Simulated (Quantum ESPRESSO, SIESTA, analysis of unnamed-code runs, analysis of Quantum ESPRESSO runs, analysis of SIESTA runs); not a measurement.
# Al_Si in SiC (F-43m): how far do the levels depend on the basis and the program? (SIESTA and Quantum ESPRESSO), part 3 of 3

Question: at which Fermi levels does Al_Si in SiC (F-43m) change its charge, and how much of the answer depends on the basis and the program? The model is a cell of 54 host atoms with 1 Si taken out and 1 Al put in.

SIESTA and Quantum ESPRESSO ; SIESTA numerical-orbital DFT, PBEsol, DZP basis, PseudoDojo 0.4.1 potentials converted to PSML; charged supercells in a uniform background, point-charge correction with alignment at far sites.

So far. Step 2 (Band edges): The gap at this level is 1.23 eV. Step 3 (Relaxing each charge state): Against the host's sites the lattice moves most at charge 0 (0.09 Å); the smallest move among the states is 0.08 Å.

## 4. Corrections and levels

A charged cell interacts with its images and the background. The point-charge term, screened by the static dielectric constant, takes that out, and the potential far from the defect is aligned with the host's. Chemical potentials: Al (fcc), C (diamond) and Si (diamond), run alike.

By state, in eV; the first energy still holds the atoms taken out or put in:

```
charge  moment (μB)  energy over the host, electrons at the valence top  point-charge term  potential shift at far sites  its spread  correction
    −1            0                                              53.871              0.241                        -0.017       0.015       0.258
     0            1                                              53.903              0.000                             -           -       0.000
```

Potentials at atomic sites for charge −1, some of the atoms; distances and the model charge refer to the site on which the defect was built:

```
atom  distance from that site (Å)  potential less the host's (eV)  point-charge model (eV)
 C18                        1.964                           0.216                    0.241
Si17                        3.086                          -0.003                    0.015
Si53                        3.090                          -0.003                    0.015
Si47                        3.096                          -0.003                    0.014
  C4                        3.626                          -0.044                   -0.035
 C48                        3.630                          -0.045                   -0.036
 Si3                        4.371                          -0.145                   -0.081
 C20                        4.765                          -0.062                   -0.067
Si11                        5.353                          -0.116                   -0.081
Si37                        5.358                          -0.103                   -0.081
 C44                        5.682                          -0.116                   -0.099
```

Over the charge states the far sites scatter by a standard deviation of up to 0.02 eV about the model once its mean shift is taken off, which is the uncertainty of the alignment.

Limit set by the element alone; other compounds of these elements are not counted. Chemical potentials from the elements' reference states: C 0.00 eV, Si -0.50 eV, Al 0.00 eV. Formation energy by charge state (C-rich; gap 1.23 eV):

```
charge  at valence top (eV)  at conduction bottom (eV)  correction included (eV)
     0                 1.45                       1.45                      0.00
    −1                 1.68                       0.44                      0.26
```

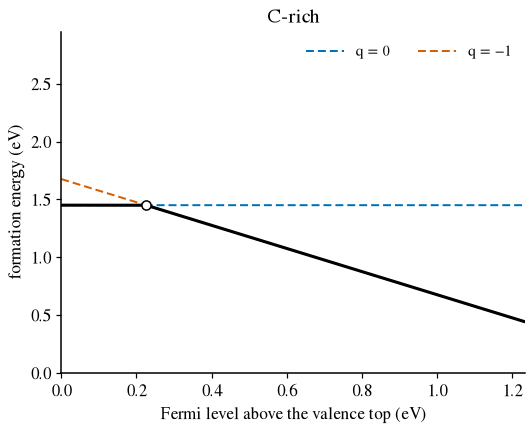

Formation energy against Fermi level; the thick line follows the lowest charge state and circles mark the transition levels.

Limit set by the element alone; other compounds of these elements are not counted. Chemical potentials from the elements' reference states: Si 0.00 eV, C -0.50 eV, Al 0.00 eV. Formation energy by charge state (Si-rich; gap 1.23 eV):

```
charge  at valence top (eV)  at conduction bottom (eV)  correction included (eV)
     0                 1.95                       1.95                      0.00
    −1                 2.18                       0.94                      0.26
```

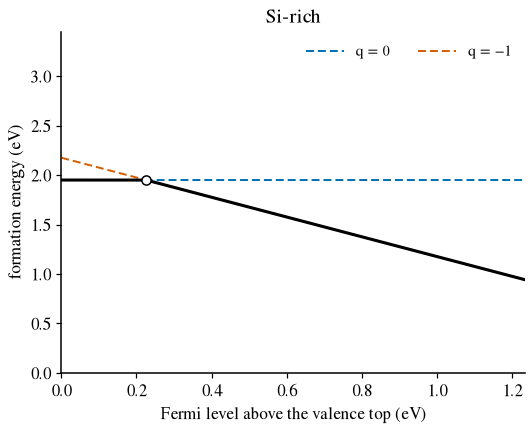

Formation energy against Fermi level; the thick line follows the lowest charge state and circles mark the transition levels.

So at this level: (0/−1) at 0.23 eV (-0.03 without the correction), in a gap of 1.23 eV. Before or after the correction (0/−1) lies near a band edge or past it: the carrier may then sit in a band, where the correction doesn't apply, so this need not be the level of a bound state.

## 5. Quantum ESPRESSO, plane waves, PBEsol, 2×2×2

The same functional and the same PseudoDojo potentials in plane waves, on the same structures: what changes is the basis alone.

The input, pw.in:

```
&CONTROL
  calculation = 'scf'
  prefix = 'pwscf'
  outdir = './tmp'
  pseudo_dir = './pseudo'
  tprnfor = .true.
  disk_io = 'low'
/
&SYSTEM
  ibrav = 0
  nat = 54
  ntyp = 3
  ecutwfc = 82
  nbnd = 112
  occupations = 'smearing'
  smearing = 'fd'
  degauss = 0.00073499
  tot_charge = -1
  nosym = .true.
/
&ELECTRONS
  conv_thr = 5d-08
  electron_maxstep = 100
  mixing_beta = 0.5
/
ATOMIC_SPECIES
Si    28.0850 Si.upf
C     12.0110 C.upf
Al    26.9815 Al.upf
CELL_PARAMETERS angstrom
   0.0000030000    6.5644080000    6.5644080000
   6.5644080000    0.0000030000    6.5644080000
   6.5644080000    6.5644080000    0.0000030000
ATOMIC_POSITIONS crystal
Si     0.0003919623    0.0004362923   -0.0003671316
C      0.0834857270    0.0841829722    0.0832854042
[... 2 atom lines left out ...]
Si     0.0001380172   -0.0019620970    0.6679205504
[... 12 atom lines left out ...]
C      0.0742485616    0.7531216659    0.7532535895
[... 11 atom lines left out ...]
C      0.4207373142    0.4065735020    0.7531881609
[... 3 atom lines left out ...]
C      0.4201991087    0.7533989950    0.4064095878
Al     0.3340730805    0.6663135501    0.6661784275
C      0.4201728276    0.7535415030    0.7527754016
[... 17 atom lines left out ...]
C      0.7505397862    0.7496352107    0.7495610227
K_POINTS automatic
2 2 2 1 1 1
```

The input, pp_potential.in:

```
&INPUTPP
  prefix = 'pwscf'
  outdir = './tmp'
  filplot = 'potential.dat'
  plot_num = 11
/
&PLOT
  nfile = 1
  filepp(1) = 'potential.dat'
  iflag = 3
  output_format = 6
  fileout = 'potential.cube'
/
```

Started as:

```sh
$ OMP_NUM_THREADS=1 pw.x -in pw.in > pw.out
$ OMP_NUM_THREADS=1 pp.x -in pp_potential.in > pp_potential.out
```

The program printed:

```text
This program is part of the open-source Quantum ESPRESSO suite
     for quantum simulation of materials; please cite
         "P. Giannozzi et al., J. Phys.:Condens. Matter 21 395502 (2009);
         "P. Giannozzi et al., J. Phys.:Condens. Matter 29 465901 (2017);
         "P. Giannozzi et al., J. Chem. Phys. 152 154105 (2020);
          URL
     in publications or presentations arising from this work. More details at

     Subspace diagonalization in iterative solution of the eigenvalue problem:
     a serial algorithm will be used

     G-vector sticks info
     --------------------
     sticks:   dense  smooth     PW     G-vecs:    dense   smooth      PW
     Sum        6961    6961   1813               383135   383135   51253

     Using Slab Decomposition

     bravais-lattice index     =            0
     lattice parameter (alat)  =      17.5432  a.u.
     unit-cell volume          =    3817.7985 (a.u.)^3
     number of atoms/cell      =           54
     number of atomic types    =            3
     number of electrons       =       216.00
     number of Kohn-Sham states=          112
     kinetic-energy cutoff     =      82.0000  Ry
     charge density cutoff     =     328.0000  Ry
     scf convergence threshold =      5.0E-08
     mixing beta               =       0.5000
     number of iterations used =            8  plain     mixing
     Exchange-correlation= PBESOL
                           (   1   4  10   8   0   0   0)

     celldm(1)=  17.543225  celldm(2)=   0.000000  celldm(3)=   0.000000
     celldm(4)=   0.000000  celldm(5)=   0.000000  celldm(6)=   0.000000

     crystal axes: (cart. coord. in units of alat)
               a(1) = (   0.000000   0.707107   0.707107 )
               a(2) = (   0.707107   0.000000   0.707107 )
               a(3) = (   0.707107   0.707107   0.000000 )

     reciprocal axes: (cart. coord. in units 2 pi/alat)
               b(1) = ( -0.707107  0.707107  0.707107 )
               b(2) = (  0.707107 -0.707107  0.707107 )
               b(3) = (  0.707107  0.707107 -0.707107 )

     PseudoPot. # 1 for Si read from file:
     Si.upf
     Pseudo is Norm-conserving + core correction, Zval =  4.0
     Generated using ONCVPSP code by D. R. Hamann
     Using radial grid of 1510 points,  6 beta functions with:
                l(1) =   0
                l(2) =   0
                l(3) =   1
                l(4) =   1
                l(5) =   2
                l(6) =   2

     PseudoPot. # 2 for C  read from file:
     C.upf
     Pseudo is Norm-conserving + core correction, Zval =  4.0
     Generated using ONCVPSP code by D. R. Hamann
     Using radial grid of 1248 points,  4 beta functions with:
[...]
PseudoPot. # 3 for Al read from file:
     Al.upf
     Pseudo is Norm-conserving + core correction, Zval =  3.0
     Generated using ONCVPSP code by D. R. Hamann
     Using radial grid of 1876 points,  6 beta functions with:
[...]
l(4) =   1
                l(5) =   2
                l(6) =   2

     atomic species   valence    mass     pseudopotential
     Si                4.00    28.08500     Si( 1.00)
     C                 4.00    12.01100     C ( 1.00)
     Al                3.00    26.98150     Al( 1.00)

     No symmetry found

   Cartesian axes

     site n.     atom                  positions (alat units)
         1        Si     tau(   1) = (   0.0000489   0.0000176   0.0005857  )
         2        C      tau(   2) = (   0.1184181   0.1179250   0.1185597  )
         3        Si     tau(   3) = (   0.2361203   0.2362781   0.0005331  )
         4        C      tau(   4) = (   0.3538624   0.3541574   0.1184160  )
         5        Si     tau(   5) = (   0.4709037   0.4723887  -0.0012896  )
         6        C      tau(   6) = (   0.5894011   0.5893323   0.1184108  )
         7        Si     tau(   7) = (   0.2363724   0.0001869   0.2368462  )
[...]
iteration #  2     ecut=    82.00 Ry     beta= 0.50
     Davidson diagonalization with overlap
     ethr =  4.98E-03,  avg # of iterations =  2.0

     total energy              =    -549.16924758 Ry
     estimated scf accuracy    <       0.38448814 Ry

     iteration #  3     ecut=    82.00 Ry     beta= 0.50
     Davidson diagonalization with overlap
     ethr =  1.78E-04,  avg # of iterations =  2.0

     total energy              =    -549.17401989 Ry
     estimated scf accuracy    <       0.11689654 Ry

     iteration #  4     ecut=    82.00 Ry     beta= 0.50
     Davidson diagonalization with overlap
     ethr =  5.41E-05,  avg # of iterations =  7.2

     total energy              =    -549.19081323 Ry
     estimated scf accuracy    <       0.01509187 Ry

     iteration #  5     ecut=    82.00 Ry     beta= 0.50
     Davidson diagonalization with overlap
     ethr =  6.99E-06,  avg # of iterations =  6.2

     total energy              =    -549.19090924 Ry
     estimated scf accuracy    <       0.00869692 Ry

     iteration #  6     ecut=    82.00 Ry     beta= 0.50
     Davidson diagonalization with overlap
     ethr =  4.03E-06,  avg # of iterations =  6.5

     total energy              =    -549.19119127 Ry
     estimated scf accuracy    <       0.00079320 Ry

[...]
total energy              =    -549.19180507 Ry
[...]
iteration # 11     ecut=    82.00 Ry     beta= 0.50
     Davidson diagonalization with overlap
     ethr =  6.15E-09,  avg # of iterations =  2.0

     total energy              =    -549.19180848 Ry
     estimated scf accuracy    <       0.00000006 Ry

     iteration # 12     ecut=    82.00 Ry     beta= 0.50
     Davidson diagonalization with overlap
     ethr =  2.62E-11,  avg # of iterations =  7.0

     total energy              =    -549.19180856 Ry
     estimated scf accuracy    <       0.00000031 Ry

     iteration # 13     ecut=    82.00 Ry     beta= 0.50
     Davidson diagonalization with overlap
     ethr =  2.62E-11,  avg # of iterations =  3.0

     End of self-consistent calculation

          k = 0.1768 0.1768 0.1768 ( 47834 PWs)   bands (ev):

    -5.9627  -4.9129  -4.2666  -4.2663  -4.2195  -3.9038  -3.9034  -3.8114
    -3.6326  -3.6324  -3.4480  -3.0753  -2.6232  -2.6229  -2.4572  -2.2228
    -2.2224  -2.0814  -1.5285  -1.5277  -1.4979  -1.4003  -1.3998  -1.2931
    -1.2085  -1.2079  -1.1284   1.4627   1.9199   1.9204   1.9482   1.9531
     1.9556   1.9827   1.9844   1.9920   2.1366   2.2680   2.2682   2.4426
     2.6011   2.6013   2.8077   3.2404   3.2407   3.5245   3.7281   3.7285
[...]
k =-0.1768-0.1768 0.5303 ( 47855 PWs)   bands (ev):

[...]
k =-0.1768 0.5303-0.1768 ( 47855 PWs)   bands (ev):

[...]
k =-0.5303 0.1768 0.1768 ( 47855 PWs)   bands (ev):

[...]
7.3417   7.3822   7.4351   7.5705   7.6379   7.6539   7.6854   7.7198
     7.7538   7.8576   7.8864   7.9425   8.1219   8.2052   8.4397   8.4915
     8.6296   8.7297   8.9926   9.1702  10.9710  12.1839  12.1923  12.7240

     the Fermi energy is    10.4632 ev

!    total energy              =    -549.19180861 Ry
     estimated scf accuracy    <          1.4E-09 Ry
     smearing contrib. (-TS)   =       0.00000000 Ry
     internal energy E=F+TS    =    -549.19180861 Ry

     The total energy is F=E-TS. E is the sum of the following terms:
     one-electron contribution =     147.26157081 Ry
     hartree contribution      =      63.04492332 Ry
     xc contribution           =    -202.18034460 Ry
     ewald contribution        =    -557.31795815 Ry

     convergence has been achieved in  13 iterations

     Forces acting on atoms (cartesian axes, Ry/au):

     atom    1 type  1   force =    -0.00088369    0.00026436   -0.00033948
     atom    2 type  2   force =    -0.00036980   -0.00001745   -0.00054942
     atom    3 type  1   force =    -0.00034405    0.00030181   -0.00031197
     atom    4 type  2   force =    -0.00007020   -0.00097063   -0.00023746
     atom    5 type  1   force =    -0.00043788    0.00023834   -0.00131664
     atom    6 type  2   force =     0.00013056    0.00024389   -0.00028657
[...]
atom   52 type  2   force =     0.00012206    0.00013450    0.00093884
     atom   53 type  1   force =     0.00151979   -0.00098850   -0.00087960
     atom   54 type  2   force =     0.00002366    0.00008678    0.00025606

     Total force =     0.013533     Total SCF correction =     0.000040

=------------------------------------------------------------------------------=
   JOB DONE.
=------------------------------------------------------------------------------=
```

On the kept structures the largest force at this level is 0.15 eV/Å, so they are not at rest here, and a relaxation would lower the states by unlike amounts.

At charge 0 filled and empty levels, counted over both spins and all k-points, touch or overlap: the last carrier shares a level or a band, or the held moment keeps an electron of one spin above an empty level of the other.

By state, in eV; the first energy still holds the atoms taken out or put in:

```
charge  moment (μB)  energy over the host, electrons at the valence top  point-charge term  potential shift at far sites  its spread  correction
    −1            0                                              53.813              0.241                        -0.027       0.015       0.268
     0            1                                              53.862              0.000                             -           -       0.000
```

Against the first level the gap goes from 1.23 to 1.25 eV, and the level that moves most, (0/−1), from 0.23 to 0.22 eV.

## 6. Side by side

Gap and levels in eV, each above its own valence top:

```
                             level of method   gap  (0/−1)           runs
                  SIESTA, PBEsol, DZP, 2×2×2  1.23    0.23    relaxations
Quantum ESPRESSO, plane waves, PBEsol, 2×2×2  1.25    0.22  single points
```

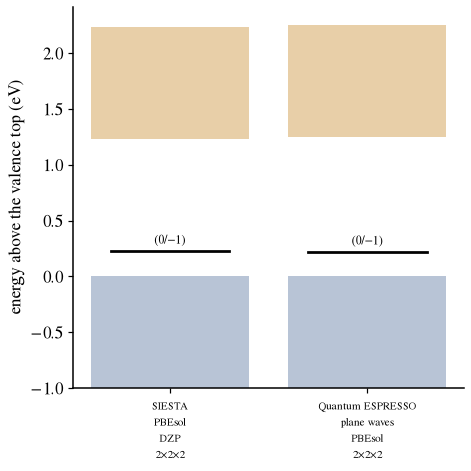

Transition levels between the valence band (below) and the conduction band (above), by level of method.

## 7. Summary of results

| Item | Value |
| --- | --- |
| gap of the host (SIESTA, PBEsol) | 1.23 eV |
| largest difference in a level, orbitals against plane waves | 0.01 eV |
| difference in the gap, orbitals less plane waves | -0.02 eV |
| level (0/minus 1), SIESTA, PBEsol, DZP, 2×2×2 | 0.23 eV above the valence top, near a band edge before or after the correction |

What this shows: At the level trusted most (SIESTA, PBEsol, DZP, 2×2×2) the charge changes at 0.23 eV (0/−1) above the valence top, in a gap of 1.23 eV. Without the point-charge correction (0/−1) would lie near a band edge or past it, so the depth rests on a correction that holds for a bound carrier alone. At charge 0, 64 % of the majority spin on the atoms lies within 4 Å of the centre, against 59 % for an even spread over the atoms of the kind that holds most of it, so that carrier is spread as in a band, and the levels next to it are no levels of a bound state. Orbitals and plane waves agree on the levels within 0.01 eV ((0/−1) differs most) and on the gap within 0.02 eV, so the orbital basis serves for these levels. Of the charges placed (−1 and 0), the lowest changes at 0.23 eV (0/−1) above the valence top, in a gap of 1.23 eV. (0/−1) reaches a band edge before or after the correction; the carrier may then sit in a band, where the point-charge correction doesn't apply and the value depends on how these k-points fill the band, which is not corrected here. Only the charges −1 and 0 were placed; others may be stable too. Compounds of Al with the host's elements are not counted; they lower the chemical potential of the dopant and raise these formation energies. Limits: PBEsol makes the gap too small and tends to spread out bound carriers.

[Logs are printed without paths, hosts, clocks, repeated set-up lines and the standing remarks that a program may print on its own settings, such as how far it seeks lower states.]

[Hosts, paths, dates, database ids (printed as entryN), source tags and the programs' standing remarks are cut or masked in the printed files.]

[For some hosts the program warned that the k-mesh of the response run may be too coarse for force constants and the static dielectric constant; such warnings are not shown here.]

[Charge tables in the logs are Mulliken or Hirshfeld populations, whose sizes and signs can differ; where basis functions stand at a vacancy, SIESTA counts their charge against the missing atom's valence.]

[In relaxation paths of CP2K, step 0 can be the structure after the first move, since the trajectory file begins there, and the last row can be the final structure solved once more.]

[This study's Quantum ESPRESSO runs used version 7.5.]
